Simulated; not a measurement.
**Geometry relaxation of CH₆AlClO**

System: CH₆AlClO.
Method: RKS PBE0-D4/def2-SVP.

The input holds or restrains some coordinates. Figures and captions count atoms from 1; the log counts them from 0 in places.

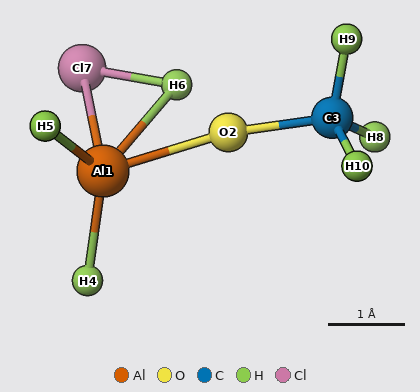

The input geometry (ball-and-stick view, seen at a tilt; atoms are numbered from 1 in the order of the input). Sticks mark near contacts.

## The input
```yaml
crystal:
  periodic: [false, false, false]
  atoms:
    - {symbol: Al, position_ang: [-0.806200, 1.225800, -0.519400]}
    - {symbol: O, position_ang: [0.013200, -0.167400, 0.125400]}
    - {symbol: C, position_ang: [0.379800, -1.323200, 0.843200]}
    - {symbol: H, position_ang: [-1.982300, 0.857900, -1.449200]}
    - {symbol: H, position_ang: [-0.865500, 2.403500, 0.477000]}
    - {symbol: H, position_ang: [0.818100, 0.413700, -0.803200]}
    - {symbol: Cl, position_ang: [1.024400, 1.467400, -1.771600]}
    - {symbol: H, position_ang: [0.596300, -2.138900, 0.150000]}
    - {symbol: H, position_ang: [1.263800, -1.119100, 1.450900]}
    - {symbol: H, position_ang: [-0.441500, -1.619700, 1.496900]}
basis:
  gaussian: {orbitals: def2-SVP}
hamiltonian: {xc: pbe0, dispersion: d4}
relax: {f_tol: 0.04, max_steps: 150, escape_saddle: false, constraints: [{distance: [0, 6]}, {distance: [1, 5]}, {distance: [0, 1]}, {distance: [5, 6]}]}
```

Run on 4 threads of Arm Neoverse V1, 23 GiB of memory available, shared host.

Command:
```bash
dft run in.yaml --threads 4 --pin off --events-out ev --progress --plain --max-ram 9574MiB
```

## Output
```
Functional definition: PBE0
  name "PBE0"
  cite "Adamo & Barone, J. Chem. Phys. 110, 6158 (1999) doi:10.1063/1.478522"
  cite "Perdew, Burke & Ernzerhof, Phys. Rev. Lett. 77, 3865 (1996) doi:10.1103/PhysRevLett.77.3865"
  parent pbe
  parameter a = 0.25
  parameter kappa = 0.804
  parameter beta = 0.06672455060314922
  exchange = (1 - a)*pbe_x(kappa = kappa, mu = beta*pi^2/3) + a*exact_x
  correlation = pbe_c(beta = beta)
979 factors; integrals over basis functions are off by at most 2.5e-4 eV
mean field evaluation 1: about -22279.2570 eV, gradient 4.2e1 eV
mean field evaluation 2: about -22274.5265 eV, gradient 6.6e1 eV
mean field evaluation 4: about -22282.8846 eV, gradient 2.4e0 eV
mean field evaluation 8: about -22282.9203 eV, gradient 6.0e-2 eV
mean field -22282.92034695 eV, -818.8822188446 hartree, gradient 4.0e-5 eV, S^2 0.000000; 0 other end points of the search recorded, 0 dependent functions left out
the calculation of the forces begins
reference -22282.92037749 eV, -818.8822199667 hartree; 25, 25 occupied and 69, 69 virtual orbitals, 979 factors
relax step   1: F+E_penalty+E_count = -22283.07691622 eV  Δ(F+E_penalty+E_count) = +0.000e0 eV  max|allowed force component| = 1.046e0 eV/Å  Δτ_max = 0.0000 Å  (25 SCF iters, accepted)
  distance Al 0 - Cl 6 held at 2.231025 Å   reaction = -1.4215e0 eV/Å
  distance O 1 - H 5 held at 1.359352 Å   reaction = +8.4145e-1 eV/Å
  distance Al 0 - O 1 held at 1.740169 Å   reaction = -1.3674e0 eV/Å
  distance H 5 - Cl 6 held at 1.445905 Å   reaction = -7.1338e-1 eV/Å
these checks for a lower state are left out or cut short: starts, cluster_reference, orbital_swaps, neighbouring_geometries, increment
979 factors; integrals over basis functions are off by at most 2.8e-4 eV
mean field evaluation 16: about -22283.0049 eV, gradient 4.2e0 eV
mean field -22283.07122274 eV, -818.8877634274 hartree, gradient 1.2e-5 eV, S^2 0.000000; 0 other end points of the search recorded, 0 dependent functions left out
the calculation of the forces begins
reference -22283.07125334 eV, -818.8877645520 hartree; 25, 25 occupied and 69, 69 virtual orbitals, 979 factors
relax step   2: F+E_penalty+E_count = -22283.22857706 eV  Δ(F+E_penalty+E_count) = -1.517e-1 eV  max|allowed force component| = 3.714e-1 eV/Å  Δτ_max = 0.0997 Å  (28 SCF iters, accepted)
  distance Al 0 - Cl 6 held at 2.231025 Å   reaction = -1.4174e0 eV/Å
  distance O 1 - H 5 held at 1.359352 Å   reaction = +9.2790e-1 eV/Å
  distance Al 0 - O 1 held at 1.740169 Å   reaction = -1.6617e0 eV/Å
  distance H 5 - Cl 6 held at 1.445905 Å   reaction = -7.0842e-1 eV/Å
these checks for a lower state are left out or cut short: starts, cluster_reference, orbital_swaps, neighbouring_geometries, increment
979 factors; integrals over basis functions are off by at most 2.9e-4 eV
mean field -22283.10433027 eV, -818.8889801067 hartree, gradient 1.2e-5 eV, S^2 0.000000; 0 other end points of the search recorded, 0 dependent functions left out
the calculation of the forces begins
reference -22283.10436076 eV, -818.8889812273 hartree; 25, 25 occupied and 69, 69 virtual orbitals, 979 factors
relax step   3: F+E_penalty+E_count = -22283.26188107 eV  Δ(F+E_penalty+E_count) = -3.330e-2 eV  max|allowed force component| = 2.401e-1 eV/Å  Δτ_max = 0.0706 Å  (28 SCF iters, accepted)
  distance Al 0 - Cl 6 held at 2.231025 Å   reaction = -1.4697e0 eV/Å
  distance O 1 - H 5 held at 1.359352 Å   reaction = +9.1589e-1 eV/Å
  distance Al 0 - O 1 held at 1.740169 Å   reaction = -1.7897e0 eV/Å
  distance H 5 - Cl 6 held at 1.445905 Å   reaction = -7.3459e-1 eV/Å
these checks for a lower state are left out or cut short: starts, cluster_reference, orbital_swaps, neighbouring_geometries, increment
979 factors; integrals over basis functions are off by at most 2.6e-4 eV
mean field evaluation 32: about -22283.1145 eV, gradient 1.4e-1 eV
mean field -22283.11463500 eV, -818.8893587988 hartree, gradient 1.5e-5 eV, S^2 0.000000; 0 other end points of the search recorded, 0 dependent functions left out
the calculation of the forces begins
reference -22283.11466508 eV, -818.8893599042 hartree; 25, 25 occupied and 69, 69 virtual orbitals, 979 factors
relax step   4: F+E_penalty+E_count = -22283.27304709 eV  Δ(F+E_penalty+E_count) = -1.117e-2 eV  max|allowed force component| = 4.679e-1 eV/Å  Δτ_max = 0.1037 Å  (27 SCF iters, accepted)
  distance Al 0 - Cl 6 held at 2.231025 Å   reaction = -1.4486e0 eV/Å
  distance O 1 - H 5 held at 1.359352 Å   reaction = +9.5315e-1 eV/Å
  distance Al 0 - O 1 held at 1.740169 Å   reaction = -1.1074e0 eV/Å
  distance H 5 - Cl 6 held at 1.445905 Å   reaction = -6.7018e-1 eV/Å
these checks for a lower state are left out or cut short: starts, cluster_reference, orbital_swaps, neighbouring_geometries, increment
979 factors; integrals over basis functions are off by at most 2.7e-4 eV
mean field -22283.13341793 eV, -818.8900490585 hartree, gradient 1.2e-5 eV, S^2 0.000000; 0 other end points of the search recorded, 0 dependent functions left out
the calculation of the forces begins
reference -22283.13344814 eV, -818.8900501687 hartree; 25, 25 occupied and 69, 69 virtual orbitals, 979 factors
relax step   5: F+E_penalty+E_count = -22283.29132918 eV  Δ(F+E_penalty+E_count) = -1.828e-2 eV  max|allowed force component| = 2.652e-1 eV/Å  Δτ_max = 0.2000 Å  (27 SCF iters, accepted)
  distance Al 0 - Cl 6 held at 2.231025 Å   reaction = -1.2662e0 eV/Å
  distance O 1 - H 5 held at 1.359352 Å   reaction = +4.6261e-1 eV/Å
  distance Al 0 - O 1 held at 1.740169 Å   reaction = -1.8705e0 eV/Å
  distance H 5 - Cl 6 held at 1.445905 Å   reaction = -7.6786e-1 eV/Å
these checks for a lower state are left out or cut short: starts, cluster_reference, orbital_swaps, neighbouring_geometries, increment
979 factors; integrals over basis functions are off by at most 2.6e-4 eV
mean field -22283.14785214 eV, -818.8905795060 hartree, gradient 1.6e-5 eV, S^2 0.000000; 0 other end points of the search recorded, 0 dependent functions left out
the calculation of the forces begins
reference -22283.14788238 eV, -818.8905806172 hartree; 25, 25 occupied and 69, 69 virtual orbitals, 979 factors
relax step   6: F+E_penalty+E_count = -22283.30527410 eV  Δ(F+E_penalty+E_count) = -1.394e-2 eV  max|allowed force component| = 1.773e-1 eV/Å  Δτ_max = 0.1692 Å  (26 SCF iters, accepted)
  distance Al 0 - Cl 6 held at 2.231025 Å   reaction = -1.3896e0 eV/Å
  distance O 1 - H 5 held at 1.359352 Å   reaction = +6.6051e-1 eV/Å
  distance Al 0 - O 1 held at 1.740169 Å   reaction = -1.7439e0 eV/Å
  distance H 5 - Cl 6 held at 1.445905 Å   reaction = -7.8647e-1 eV/Å
these checks for a lower state are left out or cut short: starts, cluster_reference, orbital_swaps, neighbouring_geometries, increment
979 factors; integrals over basis functions are off by at most 2.6e-4 eV
mean field -22283.15416743 eV, -818.8908115886 hartree, gradient 1.2e-5 eV, S^2 0.000000; 0 other end points of the search recorded, 0 dependent functions left out
the calculation of the forces begins
reference -22283.15419762 eV, -818.8908126982 hartree; 25, 25 occupied and 69, 69 virtual orbitals, 979 factors
relax step   7: F+E_penalty+E_count = -22283.31189280 eV  Δ(F+E_penalty+E_count) = -6.619e-3 eV  max|allowed force component| = 1.277e-2 eV/Å  Δτ_max = 0.0566 Å  (28 SCF iters, accepted)
  distance Al 0 - Cl 6 held at 2.231025 Å   reaction = -1.3658e0 eV/Å
  distance O 1 - H 5 held at 1.359352 Å   reaction = +6.6950e-1 eV/Å
  distance Al 0 - O 1 held at 1.740169 Å   reaction = -1.7032e0 eV/Å
  distance H 5 - Cl 6 held at 1.445905 Å   reaction = -7.6281e-1 eV/Å
979 factors; integrals over basis functions are off by at most 2.6e-4 eV
mean field evaluation 64: about -22283.1312 eV, gradient 4.0e-1 eV
```

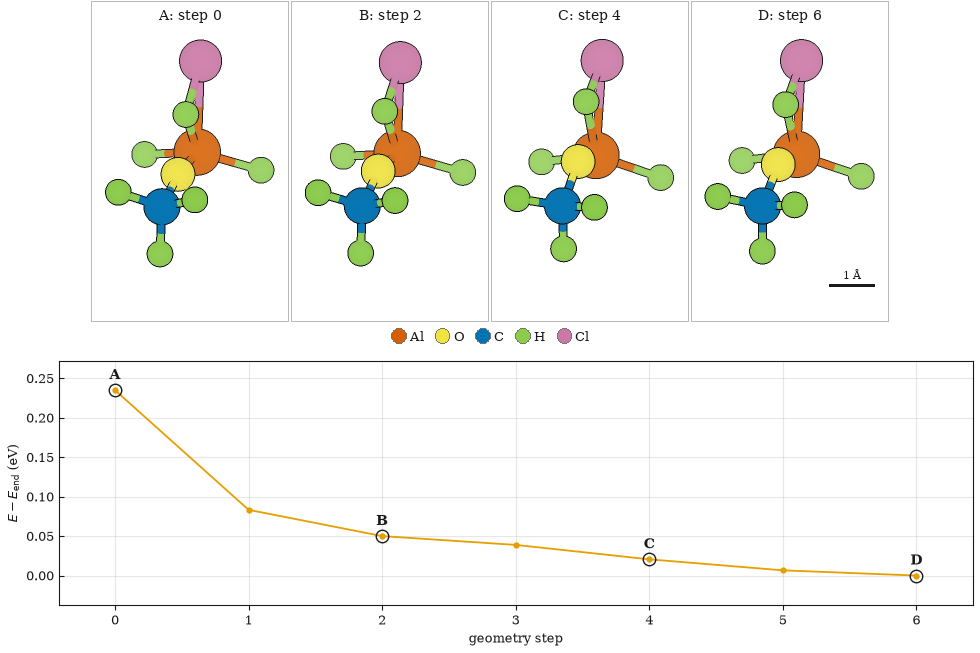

Frames of the restrained relaxation (ball-and-stick view, seen at an oblique angle) above the curves, on which the letters mark them (the first geometry is step 0 here and step 1 in the log).

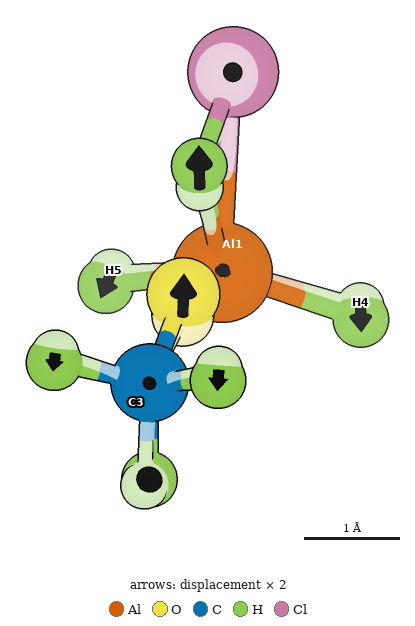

Start (faint) and end (solid) with the displacements as black arrows, magnified 2 times (ball-and-stick view, seen at an oblique angle). The two geometries are laid on each other by the best rigid fit. The energy falls by 0.235 eV in 6 geometry steps. Largest force component left free by the constraints: 1 eV/Å at the start, 0.013 eV/Å at the end. The largest move after the best rigid fit is that of H6, 0.27 Å. Largest moves by element: H 0.27 Å, O 0.25 Å, Cl 0.11 Å, Al 0.07 Å, C 0.06 Å. Among the contacts that change: Al1–H6 1.838 → 2.061 Å, Al1–H4 1.544 → 1.590 Å, C3–H10 1.091 → 1.101 Å, O2–C3 1.409 → 1.400 Å. Among the angles that change: Al1–O2–C3 165.5° → 145.4°, Al1–Cl7–H6 55.1° → 64.1°, Al1–H6–Cl7 84.7° → 76.8°. (Atoms are counted from 1 in the order of the input.)

```
mean field -22283.15416743 eV, -818.8908115886 hartree, gradient 1.2e-5 eV, S^2 0.000000; 1 other end points of the search recorded, 0 dependent functions left out
the calculation of the forces begins
reference -22283.15419762 eV, -818.8908126982 hartree; 25, 25 occupied and 69, 69 virtual orbitals, 979 factors
Total energy: -22283.31192299 eV, -818.8966089986 hartree
Atom 0 at    -0.800300     1.167577    -0.476787 Å, force    -2.077904     1.061068     0.350371 eV/Å
Atom 1 at     0.224200    -0.158717    -0.008244 Å, force     1.415236    -1.028083     0.004560 eV/Å
Atom 2 at     0.353102    -1.277709     0.822409 Å, force     0.012774     0.009189    -0.012007 eV/Å
Atom 3 at    -2.043964     0.751483    -1.375662 Å, force     0.000541    -0.001776     0.003261 eV/Å
Atom 4 at    -0.904995     2.331501     0.601401 Å, force    -0.000579    -0.004270     0.001216 eV/Å
Atom 5 at     1.056883     0.396947    -0.927871 Å, force    -0.358167    -0.881767     0.909473 eV/Å
Atom 6 at     0.958940     1.550286    -1.794391 Å, force     1.024597     0.843552    -1.263647 eV/Å
Atom 7 at     0.520616    -2.187998     0.224089 Å, force    -0.004747    -0.000865     0.004802 eV/Å
Atom 8 at     1.198549    -1.151686     1.518393 Å, force    -0.006040    -0.001271     0.002549 eV/Å
Atom 9 at    -0.562931    -1.421684     1.416663 Å, force    -0.005713     0.004224    -0.000579 eV/Å
Dipole moment:     0.359231    -0.499297     0.194495 e Å
```

## Trajectory as extended XYZ (Å, eV, eV/Å), 7 frames, from step=1 to step=7
```
10
Properties=species:S:1:pos:R:3:forces:R:3 step=1 energy=-22283.07692
Al   -0.8062    1.2258   -0.5194   -2.1566   0.8839   0.5400
O     0.0132   -0.1674    0.1254    1.4274  -0.6493  -0.3135
C     0.3798   -1.3232    0.8432   -0.2476   0.7361  -0.4416
H    -1.9823    0.8579   -1.4492   -0.4891  -0.1289  -0.4374
H    -0.8655    2.4035    0.4770   -0.0087   0.5401   0.3940
H     0.8181    0.4137   -0.8032    0.4462  -1.5545   0.9908
Cl    1.0244    1.4674   -1.7716    0.9422   0.5724  -1.0057
H     0.5963   -2.1389    0.1500    0.0609  -0.2882  -0.1477
H     1.2638   -1.1191    1.4509    0.2569  -0.0055   0.2214
H    -0.4415   -1.6197    1.4969   -0.2315  -0.1061   0.1997
10
Properties=species:S:1:pos:R:3:forces:R:3 step=2 energy=-22283.22858
Al   -0.8360    1.2217   -0.4986   -2.0101   1.0514   0.3201
O     0.0330   -0.1589    0.1072    1.6865  -1.0125  -0.1639
C     0.3835   -1.3103    0.8310   -0.3542   0.3714  -0.0938
H    -2.0207    0.8564   -1.4759   -0.1369  -0.0253  -0.0404
H    -0.8761    2.4431    0.5008   -0.0562   0.0888   0.1004
H     0.8997    0.3565   -0.8044   -0.3055  -1.0094   0.9868
Cl    1.0007    1.4507   -1.7441    1.1320   0.7065  -1.2223
H     0.5964   -2.1429    0.1459    0.0163  -0.0848  -0.0331
H     1.2690   -1.1176    1.4530    0.0697  -0.0103   0.0654
H    -0.4495   -1.5987    1.4853   -0.0414  -0.0757   0.0809
10
Properties=species:S:1:pos:R:3:forces:R:3 step=3 energy=-22283.26188
Al   -0.8313    1.2188   -0.4988   -2.0864   1.1022   0.3216
O     0.0731   -0.1515    0.0778    1.7277  -1.1899  -0.0427
C     0.3771   -1.2975    0.8245   -0.2401   0.1164   0.0426
H    -2.0530    0.8470   -1.4511    0.0454   0.0049   0.0353
H    -0.9092    2.4351    0.5271    0.0073  -0.0484  -0.0313
H     0.9641    0.3365   -0.8255   -0.5753  -0.8271   0.9950
Cl    1.0042    1.4511   -1.7456    1.1581   0.8242  -1.3303
H     0.5854   -2.1497    0.1556   -0.0177   0.0193   0.0289
H     1.2602   -1.1219    1.4619   -0.0348  -0.0084  -0.0073
H    -0.4705   -1.5679    1.4741    0.0158   0.0069  -0.0118
10
Properties=species:S:1:pos:R:3:forces:R:3 step=4 energy=-22283.27305
Al   -0.8082    1.1838   -0.4853   -1.9935   0.9824   0.3588
O     0.1652   -0.1630    0.0314    1.0747  -0.1390  -0.5221
C     0.3437   -1.2732    0.8237    0.3607  -0.4679   0.1803
H    -2.0359    0.7707   -1.3942   -0.0769   0.0062  -0.0686
H    -0.8987    2.3502    0.5798   -0.0153   0.0972   0.0438
H     1.0257    0.3621   -0.8806   -0.4348  -0.8640   0.9396
Cl    0.9874    1.5007   -1.7709    1.0684   0.8245  -1.2745
H     0.5354   -2.1363    0.1690    0.0218  -0.2777   0.2031
H     1.2171   -1.1023    1.4705    0.0288  -0.2622   0.2050
H    -0.5316   -1.4928    1.4567   -0.0339   0.1006  -0.0654
10
Properties=species:S:1:pos:R:3:forces:R:3 step=5 energy=-22283.29133
Al   -0.7887    1.1283   -0.4525   -2.0621   1.1494   0.2715
O     0.3001   -0.1664   -0.0445    1.3922  -1.2325   0.1852
C     0.3552   -1.2785    0.8222   -0.0593   0.2652  -0.1944
H    -2.0374    0.7166   -1.3486   -0.0013  -0.0570   0.0534
H    -0.9017    2.2936    0.6252   -0.0062  -0.0629   0.0452
H     1.0932    0.4290   -0.9742   -0.2443  -0.8461   0.8198
Cl    0.9198    1.5971   -1.8086    1.0031   0.8289  -1.2404
H     0.4868   -2.2192    0.2573    0.0199   0.1357   0.0402
H     1.1724   -1.1722    1.5581   -0.0539   0.0002  -0.1153
H    -0.5996   -1.3282    1.3655    0.0119  -0.1808   0.1348
10
Properties=species:S:1:pos:R:3:forces:R:3 step=6 energy=-22283.30527
Al   -0.8055    1.1861   -0.4882   -2.1056   1.0345   0.3846
O     0.1879   -0.1530    0.0100    1.4553  -1.1485   0.0792
C     0.3540   -1.2820    0.8252   -0.0684  -0.0183   0.0420
H    -2.0440    0.7687   -1.3940    0.0054   0.0237  -0.0040
H    -0.9025    2.3541    0.5864   -0.0048   0.0093  -0.0216
H     1.0319    0.3899   -0.9069   -0.3678  -0.9133   0.9401
Cl    0.9729    1.5334   -1.7899    1.0315   0.8255  -1.2540
H     0.5381   -2.1797    0.2100   -0.0476   0.0422   0.0164
H     1.2142   -1.1489    1.5036   -0.0544   0.0246  -0.0053
H    -0.5468   -1.4686    1.4439    0.1564   0.1203  -0.1773
10
Properties=species:S:1:pos:R:3:forces:R:3 step=7 energy=-22283.31189
Al   -0.8003    1.1676   -0.4768   -2.0779   1.0611   0.3504
O     0.2242   -0.1587   -0.0082    1.4152  -1.0281   0.0046
C     0.3531   -1.2777    0.8224    0.0128   0.0092  -0.0120
H    -2.0440    0.7515   -1.3757    0.0005  -0.0018   0.0033
H    -0.9050    2.3315    0.6014   -0.0006  -0.0043   0.0012
H     1.0569    0.3969   -0.9279   -0.3582  -0.8818   0.9095
Cl    0.9589    1.5503   -1.7944    1.0246   0.8436  -1.2636
H     0.5206   -2.1880    0.2241   -0.0047  -0.0009   0.0048
H     1.1985   -1.1517    1.5184   -0.0060  -0.0013   0.0025
H    -0.5629   -1.4217    1.4167   -0.0057   0.0042  -0.0006
```

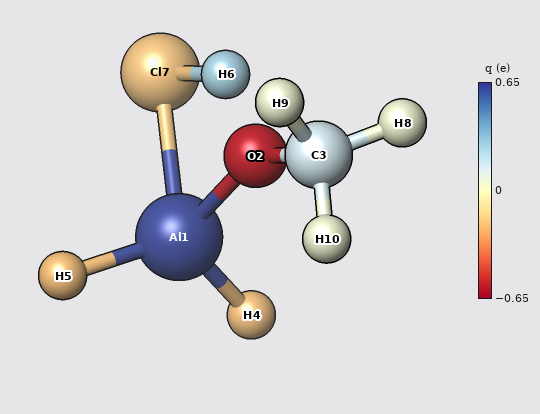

Mulliken charges, as the colour of each atom (ball-and-stick view, seen at a tilt; atoms are numbered from 1 in the order of the input). By element: Al +0.61, O −0.57, C +0.15, H −0.21 to +0.27 and Cl −0.19 e.

## Key numbers

| quantity | value |
| --- | --- |
| outcome | converged under the restraints of the input |
| total energy | −22283.3119 eV |
| mean-field energy | −22283.1542 eV |
| dispersion energy | −0.1577 eV |
| SCF solution under orbital rotations | stable |
| largest force (length of the vector) at the end, held atoms and coordinates included | 2.359 eV/Å |
| dipole moment | 3.10 D |
| wall time | 11 s (CPU time 37 s) |
| peak memory | 0.2 GiB |
